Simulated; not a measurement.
## Geometry relaxation of CsGeBr₃

The run: geometry relaxation of CsGeBr₃ (Pm-3m, 5 atoms in the cell). Method and program: DFT PBE, scalar-relativistic, plane waves, PAW, no spin polarisation.

The structure was made by a generator, so it may or may not be a known phase. Figures and captions count atoms from 1; the log counts them from 0 in places.

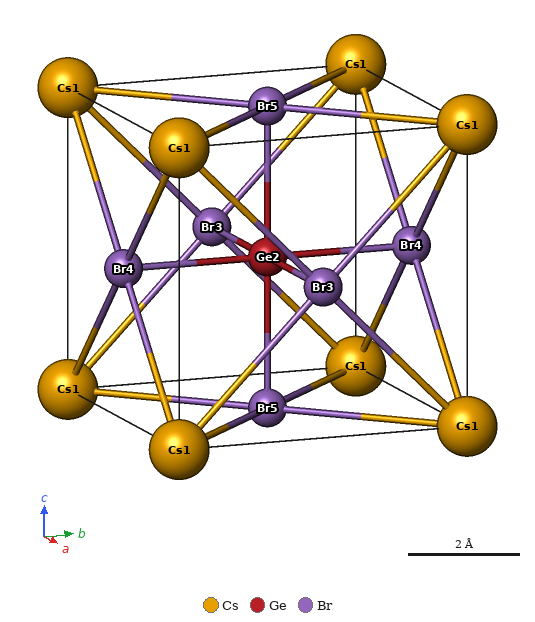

**Figure 1.** The structure as given in the input (ball-and-stick view of the cell of the calculation, seen slightly off an axis; atoms are numbered from 1 in the order of the input). An atom can appear more than once, as a periodic image.

Input
```yaml
crystal:
  lattice:
    - [5.5731001141, 0.0, 0.0]
    - [0.0, 5.5731001141, 0.0]
    - [0.0, 0.0, 5.5731001141]
  atoms:
    - { symbol: Cs, position: [0.0, 0.0, 0.0] }
    - { symbol: Ge, position: [0.5, 0.5, 0.5] }
    - { symbol: Br, position: [0.0, 0.5, 0.5] }
    - { symbol: Br, position: [0.5, 0.0, 0.5] }
    - { symbol: Br, position: [0.5, 0.5, 0.0] }
basis:
  ecutwfc: 420
kpoints:
  mp_grid: { grid: [4, 4, 4] }
hamiltonian:
  xc: pbe
scf:
  occupations: { method: gaussian, width: 0.02 }
output:
  forces: true
  stress: true
  eigenvalues: true
  write_density: true
  write_potential: true
  elf: true
  volumetric_format: npy
relax:
  adjacent_minimum: "off"
  f_tol: 0.01
  max_steps: 80
  cell: { stress_tol: 0.05 }
```

Run as:
```bash
dft run input.yaml --threads 1 --pin off --max-ram 2560MiB --backend cpu --events-out ev --progress --plain --runs-dir out
```

The program's output
```
Engine: dft, x86_64-unknown-linux-gnu
Pseudopotentials: kind: paw
Pseudopotential: Cs, paw, valence charge 9, recommended cutoff 420 eV (normal), Cs.paw
Pseudopotential: Ge, paw, valence charge 14, recommended cutoff 420 eV (normal), Ge.paw
Pseudopotential: Br, paw, valence charge 7, recommended cutoff 420 eV (normal), Br.paw
Functional definition: PBE
  parameter kappa = 0.804
  parameter beta = 0.06672455060314922
  exchange = pbe_x(kappa = kappa, mu = beta*pi^2/3)
  correlation = pbe_c(beta = beta)
Crystal: 5 atoms, lattice volume = 173.097 Å³
Basis set: ecut = 420 eV, 3407 PW (Γ), exchange–correlation on 80×80×80 points (8 copies of the dense FFT grid, shifted against one another)
Bands: 27, of which v1, the nominal top of the filled ones, is band 22 counted from 1 (21 counted from 0)
Symmetry: 48 space group operations
Space group: Pm-3m (ITA 221), of the structure as read, at distance tolerance 5.6e-5 Å
k-points: 10 of 64
Non-local potential: Cs, projectors of the file, l = 0: 3, l = 1: 2, l = 2: 2, l = 3: 2
Non-local potential: Ge, projectors of the file, l = 0: 2, l = 1: 2, l = 2: 3, l = 3: 1
Non-local potential: Br, projectors of the file, l = 0: 2, l = 1: 2, l = 2: 2
PAW form: soft (Blöchl's): semilocal exchange-correlation on the pseudo side does not see the compensation charge
PAW one-centre angular grid: Cs, 194 points (default); XC on 64 Gauss nodes
PAW one-centre angular grid: Ge, 590 points (default); XC on 64 Gauss nodes
PAW one-centre angular grid: Br, 110 points (default); XC on 64 Gauss nodes
Initial density: superposition of atomic densities (neutral atoms: chi_scale 0, normalization atom), corrected by the library's trained network
Initial wavefunctions: pseudopotential atomic-orbital guess
Functional: x = pbe(κ = 0.804, μ = 0.2195149727645171), c = pbe(β = 0.06672455060314922)
SCF iter   1: F=—  HF=-18320.844736 eV  |F-HF|=—  |Δ(HF+E_count)|=         —  Δρ=2.15e-3  dr2=1.62e-2  ethr=1.77e-3  ⟨swp⟩=8.2  Hψ=1312  notcnv=0
preconditioner: auto → Resta (q_TF=auto, 2.171 Å⁻¹)  ε∞=3.4  [insulator: Δε(μ)=0.701 eV  Ē_g=10.290 eV  σ=0.020 eV  W_gap=1.00  n_scr=26 (ndim 8)  ℏωp=16.0 eV  f_vac=0.034  D(μ)=0.00/eV (n_scr^D=0)  ε∞_Penn≈3.4]
SCF iter   2: F=—  HF=-18320.839302 eV  |F-HF|=—  |Δ(HF+E_count)|=   5.43e-3  Δρ=9.13e-4  dr2=2.47e-3  ethr=3.67e-5  ⟨swp⟩=2.9  Hψ=569  notcnv=0  defer=10
SCF iter   3: F=—  HF=-18320.838676 eV  |F-HF|=—  |Δ(HF+E_count)|=   6.25e-4  Δρ=2.39e-4  dr2=2.29e-4  ethr=5.61e-6  ⟨swp⟩=2.3  Hψ=399  notcnv=0  defer=10
SCF iter   4: F=—  HF=-18320.838635 eV  |F-HF|=—  |Δ(HF+E_count)|=   4.10e-5  Δρ=7.45e-5  dr2=1.78e-5  ethr=5.20e-7  ⟨swp⟩=2.0  Hψ=468  notcnv=0  defer=10
SCF iter   5: F=—  HF=-18320.838579 eV  |F-HF|=—  |Δ(HF+E_count)|=   5.67e-5  Δρ=3.20e-5  dr2=2.70e-6  ethr=4.04e-8  ⟨swp⟩=2.0  Hψ=457  notcnv=0  defer=10
SCF iter   6: F=—  HF=-18320.838578 eV  |F-HF|=—  |Δ(HF+E_count)|=   4.70e-7  Δρ=8.14e-6  dr2=1.19e-7  ethr=6.14e-9  ⟨swp⟩=2.0  Hψ=480  notcnv=0  defer=10
SCF iter   7: F=-18320.838578 eV  HF=-18320.838578 eV  |F-HF|=1.60e-9  |Δ(HF+E_count)|=   5.96e-8  Δρ=1.10e-6  dr2=2.03e-9  ethr=2.27e-10  ⟨swp⟩=14.4  Hψ=2052  notcnv=0
SCF 1 converged in 7 iterations: F = -18320.838578 eV  dr2 = 2.03e-9
  greatest PAW one-centre occupation: 0.999 electrons in one spin orbital (limit 2), on the Ge atom at site 1 (counted from 0), in its partial waves of l = 2
relax step   1: F+E_penalty+E_count = -18320.83857813 eV  Δ(F+E_penalty+E_count) = +0.000e0 eV  max|allowed force component| = 3.526e-29 eV/Å  Δτ_max = 0.0000 Å  P = +0.648 GPa  Ω = 173.097 Å³  (7 SCF iters, dr2 threshold 1.00e-7 eV, accepted)
Crystal: 5 atoms, lattice volume = 175.954 Å³
Initial density: handed on by an earlier stage of this run
Initial wavefunctions: those handed on with the density
iter 1 solved again at ethr=2.01e-6 eV; its pass at ethr=3.10e-3 eV (dr2=8.85e-4 eV) is discarded
SCF iter   1: F=—  HF=-18320.846688 eV  |F-HF|=—  |Δ(HF+E_count)|=         —  Δρ=4.18e-4  dr2=8.35e-4  ethr=2.01e-6  ⟨swp⟩=2.5  Hψ=1511  notcnv=0
preconditioner: auto → Resta (q_TF=auto, 2.166 Å⁻¹)  ε∞=3.4  [insulator: Δε(μ)=0.742 eV  Ē_g=10.191 eV  σ=0.020 eV  W_gap=1.00  n_scr=26 (ndim 8)  ℏωp=15.8 eV  f_vac=0.036  D(μ)=0.00/eV (n_scr^D=0)  ε∞_Penn≈3.4]
SCF iter   2: F=—  HF=-18320.846437 eV  |F-HF|=—  |Δ(HF+E_count)|=   2.50e-4  Δρ=2.00e-4  dr2=1.80e-4  ethr=1.90e-6  ⟨swp⟩=2.9  Hψ=489  notcnv=0
SCF iter   3: F=—  HF=-18320.846324 eV  |F-HF|=—  |Δ(HF+E_count)|=   1.14e-4  Δρ=8.06e-5  dr2=2.57e-5  ethr=4.09e-7  ⟨swp⟩=2.7  Hψ=479  notcnv=0
SCF iter   4: F=—  HF=-18320.846318 eV  |F-HF|=—  |Δ(HF+E_count)|=   5.36e-6  Δρ=3.36e-5  dr2=3.04e-6  ethr=5.84e-8  ⟨swp⟩=2.0  Hψ=469  notcnv=0
SCF iter   5: F=-18320.846318 eV  HF=-18320.846318 eV  |F-HF|=1.16e-7  |Δ(HF+E_count)|=   4.14e-7  Δρ=9.24e-6  dr2=1.67e-7  ethr=1.14e-9  ⟨swp⟩=12.6  Hψ=2628  notcnv=0
SCF 2 converged in 5 iterations: F = -18320.846318 eV  dr2 = 1.67e-7
  greatest PAW one-centre occupation: 0.998 electrons in one spin orbital (limit 2), on the Ge atom at site 1 (counted from 0), in its partial waves of l = 2
relax step   2: F+E_penalty+E_count = -18320.84631796 eV  Δ(F+E_penalty+E_count) = -7.740e-3 eV  max|allowed force component| = 5.259e-30 eV/Å  Δτ_max = 0.0000 Å  P = +0.244 GPa  Ω = 175.954 Å³  energy of the carried Pulay correction = -1.565e-4 eV  (5 SCF iters, dr2 threshold 5.00e-7 eV, accepted)
Crystal: 5 atoms, lattice volume = 177.726 Å³
Basis set: ecut = 420 eV, 3431 PW (Γ), exchange–correlation on 80×80×80 points (8 copies of the dense FFT grid, shifted against one another)
iter 1 solved again at ethr=8.48e-7 eV; its pass at ethr=3.10e-3 eV (dr2=3.73e-4 eV) is discarded
SCF iter   1: F=—  HF=-18320.847794 eV  |F-HF|=—  |Δ(HF+E_count)|=         —  Δρ=2.53e-4  dr2=3.13e-4  ethr=8.48e-7  ⟨swp⟩=3.3  Hψ=1512  notcnv=0
preconditioner: auto → Resta (q_TF=auto, 2.162 Å⁻¹)  ε∞=3.4  [insulator: Δε(μ)=0.782 eV  Ē_g=10.146 eV  σ=0.020 eV  W_gap=1.00  n_scr=26 (ndim 8)  ℏωp=15.8 eV  f_vac=0.036  D(μ)=0.00/eV (n_scr^D=0)  ε∞_Penn≈3.4]
SCF iter   2: F=—  HF=-18320.847699 eV  |F-HF|=—  |Δ(HF+E_count)|=   9.46e-5  Δρ=1.21e-4  dr2=6.85e-5  ethr=7.11e-7  ⟨swp⟩=2.8  Hψ=481  notcnv=0
SCF iter   3: F=—  HF=-18320.847627 eV  |F-HF|=—  |Δ(HF+E_count)|=   7.24e-5  Δρ=5.00e-5  dr2=1.02e-5  ethr=1.56e-7  ⟨swp⟩=2.7  Hψ=485  notcnv=0
SCF iter   4: F=—  HF=-18320.847625 eV  |F-HF|=—  |Δ(HF+E_count)|=   1.89e-6  Δρ=2.10e-5  dr2=1.16e-6  ethr=2.32e-8  ⟨swp⟩=2.0  Hψ=466  notcnv=0
SCF iter   5: F=-18320.847625 eV  HF=-18320.847625 eV  |F-HF|=4.48e-8  |Δ(HF+E_count)|=   1.62e-7  Δρ=5.59e-6  dr2=5.91e-8  ethr=3.38e-10  ⟨swp⟩=8.9  Hψ=2202  notcnv=0
SCF 3 converged in 5 iterations: F = -18320.847625 eV  dr2 = 5.91e-8
relax step   3: F+E_penalty+E_count = -18320.84762462 eV  Δ(F+E_penalty+E_count) = -1.307e-3 eV  max|allowed force component| = 8.230e-29 eV/Å  Δτ_max = 0.0000 Å  P = +0.011 GPa  Ω = 177.726 Å³  energy of the carried Pulay correction = -2.523e-4 eV  (5 SCF iters, dr2 threshold 1.49e-7 eV, accepted)
Initial wavefunctions: pseudopotential atomic-orbital guess (no wavefunctions were taken with the density)
iter 1 solved again at ethr=5.60e-7 eV; its pass at ethr=3.10e-3 eV (dr2=2.46e-4 eV) is discarded
SCF iter   1: F=—  HF=-18320.838392 eV  |F-HF|=—  |Δ(HF+E_count)|=         —  Δρ=3.50e-4  dr2=6.06e-6  ethr=5.60e-7  ⟨swp⟩=3.9  Hψ=2063  notcnv=0
preconditioner: auto → Resta (q_TF=auto, 2.162 Å⁻¹)  ε∞=3.4  [insulator: Δε(μ)=0.777 eV  Ē_g=10.144 eV  σ=0.020 eV  W_gap=1.00  n_scr=26 (ndim 8)  ℏωp=15.8 eV  f_vac=0.036  D(μ)=0.00/eV (n_scr^D=0)  ε∞_Penn≈3.4]
SCF iter   2: F=—  HF=-18320.845350 eV  |F-HF|=—  |Δ(HF+E_count)|=   6.96e-3  Δρ=1.76e-4  dr2=1.31e-6  ethr=1.38e-8  ⟨swp⟩=2.0  Hψ=465  notcnv=0
SCF iter   3: F=—  HF=-18320.847755 eV  |F-HF|=—  |Δ(HF+E_count)|=   2.41e-3  Δρ=3.50e-5  dr2=9.96e-8  ethr=2.98e-9  ⟨swp⟩=2.0  Hψ=436  notcnv=0
SCF iter   4: F=—  HF=-18320.847853 eV  |F-HF|=—  |Δ(HF+E_count)|=   9.79e-5  Δρ=3.08e-6  dr2=1.15e-8  ethr=2.26e-10  ⟨swp⟩=2.0  Hψ=490  notcnv=0
SCF iter   5: F=—  HF=-18320.847853 eV  |F-HF|=—  |Δ(HF+E_count)|=   4.51e-7  Δρ=1.19e-6  dr2=3.36e-9  ethr=2.61e-11  ⟨swp⟩=2.0  Hψ=485  notcnv=0
SCF iter   6: F=—  HF=-18320.847853 eV  |F-HF|=—  |Δ(HF+E_count)|=   2.78e-8  Δρ=3.50e-7  dr2=5.59e-10  ethr=7.65e-12  ⟨swp⟩=2.0  Hψ=490  notcnv=0
SCF iter   7: F=-18320.847853 eV  HF=-18320.847853 eV  |F-HF|=4.00e-11  |Δ(HF+E_count)|=  6.40e-10  Δρ=7.56e-8  dr2=1.28e-11  ethr=1.00e-12  ⟨swp⟩=5.2  Hψ=1504  notcnv=0
SCF 4 converged in 7 iterations: F = -18320.847853 eV  dr2 = 1.28e-11
relax step   4: F+E_penalty+E_count = -18320.84785347 eV  Δ(F+E_penalty+E_count) = -2.288e-4 eV  max|allowed force component| = 4.139e-29 eV/Å  Δτ_max = 0.0000 Å  P = +0.011 GPa  Ω = 177.726 Å³  stress off target by 1.07e-2 GPa  SCF on the basis re-selected at this cell (its energy is not comparable with the rows above)  (7 SCF iters)
```

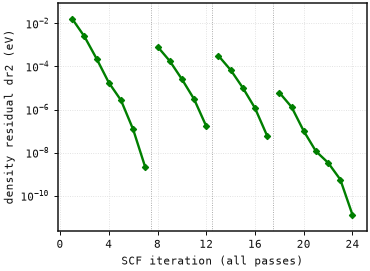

**Figure 2.** Convergence of the self-consistent field: density residual dr2 against the SCF iteration. The dotted lines part the SCF passes of the relaxation: geometry steps, rejected trials and re-solves on a re-selected basis. The passes take 7, 5, 5 and 7 iterations.

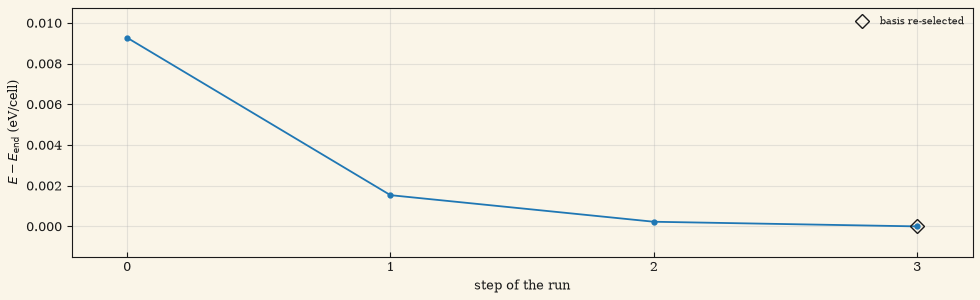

**Figure 3.** Progress of the relaxation, step by step (the first geometry is step 0 here and step 1 in the log).

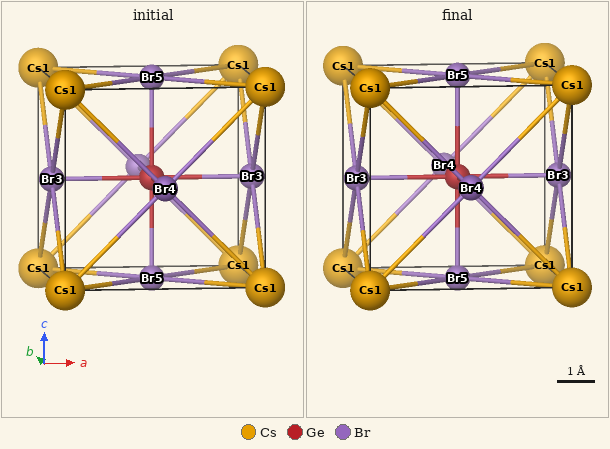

**Figure 4.** Before (left) and after (right) the relaxation, at one scale (ball-and-stick view of the cell of the calculation, seen at an oblique angle). The atoms keep their places relative to the cell (all moves are under 0.005 Å). The volume changes by +2.7 %, with a = b = c 5.573 → 5.622 Å (+0.9 %). Distances before and after: Cs1–Br3 3.941 → 3.976 Å, Ge2–Br3 2.787 → 2.811 Å. The space group stays Pm-3m (No. 221). After 2 geometry steps the energy has fallen by 9.0 meV per cell of the calculation. All forces vanish by symmetry, so only the cell relaxes. Pressure: 0.65 GPa at the start and 0.01 GPa at the end. A last SCF at the same geometry on a re-selected plane-wave basis shifts the energy by −0.2 meV per cell of the calculation. (Atoms are counted from 1 in the order of the input.)

```
basis re-selected at this cell: Δ(F+E_penalty+E_count) = -2.288e-4 eV, ΔP = -0.001 GPa vs the last step (what re-selecting the basis moved, of the pressure what is left beyond the Pulay correction that the steps carried, after the strain that the cell walked since its last selection, with what the two solves' SCF thresholds leave and, on support functions, any second-order correction that the steps lacked; it is no measure of the basis error at this ecutwfc). This SCF's stress stands 1.07e-2 GPa from its target on what of the cell is left free (relax.cell.stress_tol is 5.00e-2 GPa) and its largest allowed force component is 4.14e-29 eV/Å (relax.f_tol is 1.00e-2 eV/Å): within both
SCF converged after 7 iterations
Free energy (F): -18320.847853 eV
Harris-Foulkes:  -18320.847853 eV  (|F-HF|=4.00e-11)
Internal energy: -18320.847853 eV  (E = F + TS)
E sigma→0 (E₀):  -18320.847853 eV
Fermi energy:    4.443139 eV
--- Per-component energies (eV) ---
  E_band       = -316.772894
  E_kinetic    = 649.295975
  E_local      = -4013.089108  (includes V_loc(G=0)·N_el)
  E_nonlocal   = 652.823758
  E_hartree    = 1624.673329
  E_xc         = -1042.318932
  E_vxc        = -499.974795  (∫ρ·V_xc dr)
  E_paw        = -13819.373709  (= ΣΔE_a)
  E_vpaw       = -355.175622  (= ΣTr[D̂ρ^β])
  E_aug_tail   = 0.000292  (compensation charges beyond the density's cutoff)
  E_ewald      = -2372.859458
  E_smearing   = -0.000000  (= −TS)
  E_closure    = -0.000000  (closes the sum)
  Σ components = -18320.847853   (vs F -18320.847853, Δ=0.00e0)
--- Forces (eV/Å), atoms counted from 1 ---
  atom   1  Cs     0.00000000    -0.00000000    -0.00000000
  atom   2  Ge    -0.00000000    -0.00000000    -0.00000000
  atom   3  Br    -0.00000000    -0.00000000     0.00000000
  atom   4  Br    -0.00000000     0.00000000    -0.00000000
  atom   5  Br    -0.00000000     0.00000000     0.00000000
  max |Σ_I F_I| component: 1.11e-28 eV/Å
--- Stress (GPa, compression-positive) ---
        0.010654       0.000000       0.000000
        0.000000       0.010654       0.000000
        0.000000       0.000000       0.010654
  P = ⅓ Tr σ = 0.0107 GPa (0.107 kbar)
--- Band table (eV; the first three rows and the last of 10) ---
  k-point 0: bands = ["-21.1968", "-21.1968", "-21.1899", "-21.1899", "-21.1899", "-17.1239", "-10.9938", "-10.3209", "-10.3209", "-3.9608", "-3.9608", "-3.9608", "-2.8609", "-0.6631", "-0.6631", "-0.6631", "1.8485", "1.8485", "1.8485", "2.0592", "2.0592", "2.0592", "7.3875", "8.1898", "8.1898", "8.8312", "8.8312"]
  k-point 1: bands = ["-21.1968", "-21.1964", "-21.1899", "-21.1899", "-21.1899", "-17.1227", "-10.9196", "-10.4024", "-10.3193", "-3.9474", "-3.9474", "-3.9426", "-3.3837", "-0.6190", "-0.6190", "0.3493", "1.7468", "1.7468", "1.7560", "1.9605", "1.9605", "2.0089", "7.4986", "8.0818", "8.6427", "8.7230", "9.0076"]
  k-point 2: bands = ["-21.1968", "-21.1960", "-21.1899", "-21.1899", "-21.1899", "-17.1214", "-10.8075", "-10.5217", "-10.3176", "-3.9338", "-3.9338", "-3.9272", "-3.7230", "-0.5716", "-0.5716", "1.0554", "1.6327", "1.6327", "1.6691", "1.8783", "1.8783", "2.4826", "5.7144", "8.9309", "8.9758", "8.9758", "9.4231"]
  k-point 9: bands = ["-21.1955", "-21.1955", "-21.1899", "-21.1899", "-21.1899", "-17.1177", "-10.5168", "-10.5168", "-10.5168", "-5.0940", "-4.0234", "-4.0234", "-4.0234", "0.9755", "0.9755", "0.9755", "1.5491", "1.5491", "2.4440", "2.4440", "2.4440", "4.0550", "4.8318", "4.8318", "4.8318", "8.8967", "9.2889"]
--- Relaxed structure (3 steps of the walk, 3 accepted, 1 SCFs on fresh bases) ---
  F+E_penalty+E_count = -18320.84785347 eV   max|allowed force component| = 4.139e-29 eV/Å   (the final SCF, on the basis selected at the relaxed cell)
  cell:  # Å, volume = 177.7259 Å³
    - [5.622337661509656, -3.209883240645393e-34, -4.49383653690355e-34]
    - [-5.7777898331617076e-34, 5.622337661509656, 3.209883240645393e-35]
    - [-7.703719777548943e-34, 3.209883240645393e-35, 5.622337661509656]
  atoms:
    - { symbol: Cs, position: [2.2318453469022753e-35, 6.299563479091759e-37, 9.719326510629696e-37] }
    - { symbol: Ge, position: [0.49999999999999994, 0.49999999999999994, 0.49999999999999994] }
    - { symbol: Br, position: [-3.5997505591973963e-36, 0.49999999999999994, 0.49999999999999994] }
    - { symbol: Br, position: [0.49999999999999994, -2.6998129195147114e-37, 0.49999999999999994] }
    - { symbol: Br, position: [0.49999999999999994, 0.49999999999999994, -1.079925167952495e-37] }
```

Trajectory as extended XYZ (Å, eV, eV/Å), 4 frames, from step=1 to step=4
```
5
Lattice="5.5731 0.0000 0.0000 0.0000 5.5731 0.0000 0.0000 0.0000 5.5731" Properties=species:S:1:pos:R:3:forces:R:3 step=1 energy=-18320.83858 pressure_GPa=0.65
Cs    0.0000    0.0000    0.0000    0.0000   0.0000   0.0000
Ge    2.7866    2.7866    2.7866    0.0000   0.0000   0.0000
Br    0.0000    2.7866    2.7866    0.0000   0.0000   0.0000
Br    2.7866    0.0000    2.7866    0.0000   0.0000   0.0000
Br    2.7866    2.7866    0.0000    0.0000   0.0000   0.0000
5
Lattice="5.6036 0.0000 0.0000 0.0000 5.6036 0.0000 0.0000 0.0000 5.6036" Properties=species:S:1:pos:R:3:forces:R:3 step=2 energy=-18320.84632 pressure_GPa=0.24
Cs    0.0000    0.0000    0.0000    0.0000   0.0000   0.0000
Ge    2.8018    2.8018    2.8018    0.0000   0.0000   0.0000
Br    0.0000    2.8018    2.8018    0.0000   0.0000   0.0000
Br    2.8018    0.0000    2.8018    0.0000   0.0000   0.0000
Br    2.8018    2.8018    0.0000    0.0000   0.0000   0.0000
5
Lattice="5.6223 0.0000 0.0000 0.0000 5.6223 0.0000 0.0000 0.0000 5.6223" Properties=species:S:1:pos:R:3:forces:R:3 step=3 energy=-18320.84762 pressure_GPa=0.01
Cs    0.0000    0.0000    0.0000    0.0000   0.0000   0.0000
Ge    2.8112    2.8112    2.8112    0.0000   0.0000   0.0000
Br    0.0000    2.8112    2.8112    0.0000   0.0000   0.0000
Br    2.8112    0.0000    2.8112    0.0000   0.0000   0.0000
Br    2.8112    2.8112    0.0000    0.0000   0.0000   0.0000
5
Lattice="5.6223 0.0000 0.0000 0.0000 5.6223 0.0000 0.0000 0.0000 5.6223" Properties=species:S:1:pos:R:3:forces:R:3 step=4 energy=-18320.84785 pressure_GPa=0.01
Cs    0.0000    0.0000    0.0000    0.0000   0.0000   0.0000
Ge    2.8112    2.8112    2.8112    0.0000   0.0000   0.0000
Br    0.0000    2.8112    2.8112    0.0000   0.0000   0.0000
Br    2.8112    0.0000    2.8112    0.0000   0.0000   0.0000
Br    2.8112    2.8112    0.0000    0.0000   0.0000   0.0000
```

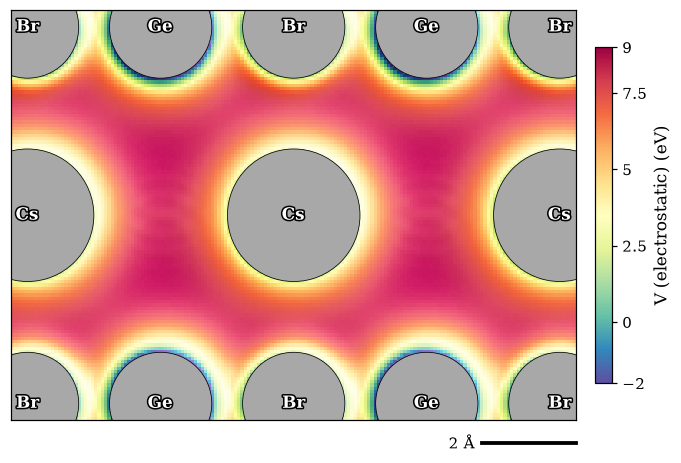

**Figure 5.** Electrostatic potential (local pseudopotential plus Hartree) felt by an electron on the (011̄) plane of the conventional cell. Grey discs, where drawn, cover atomic cores. The section cuts through Cs, Ge and Br sites. Outside the cores the potential energy rises away from the atoms and is highest about 2.1 Å from the nearest atoms; outside the discs it spans about 10 eV, and its zero is arbitrary. Core electrons are frozen (PAW), so the fields are smoothed inside the atomic spheres.

Key numbers

| quantity | value |
| --- | --- |
| outcome | converged |
| space group (tolerance 0.01 Å) | Pm-3m (221) |
| electrons treated | 44 |
| free energy | −18320.8479 eV |
| Fermi energy | 4.443 eV |
| gap on the k-point mesh | 0.78 eV |
| pressure | 0.01 GPa |
| final volume | 177.73 Å³ |
| largest force (length of the vector) at the end | under 0.001 eV/Å |
| final cell | a = 5.622 Å, b = 5.622 Å, c = 5.622 Å, α = 90.00°, β = 90.00°, γ = 90.00° |
| hardware | 1 thread of Intel Xeon @ 2.50GHz (Skylake/Cascade Lake), 189 GiB of memory available, shared host |
| wall time | 38 s |
| peak memory | 0.45 GiB |
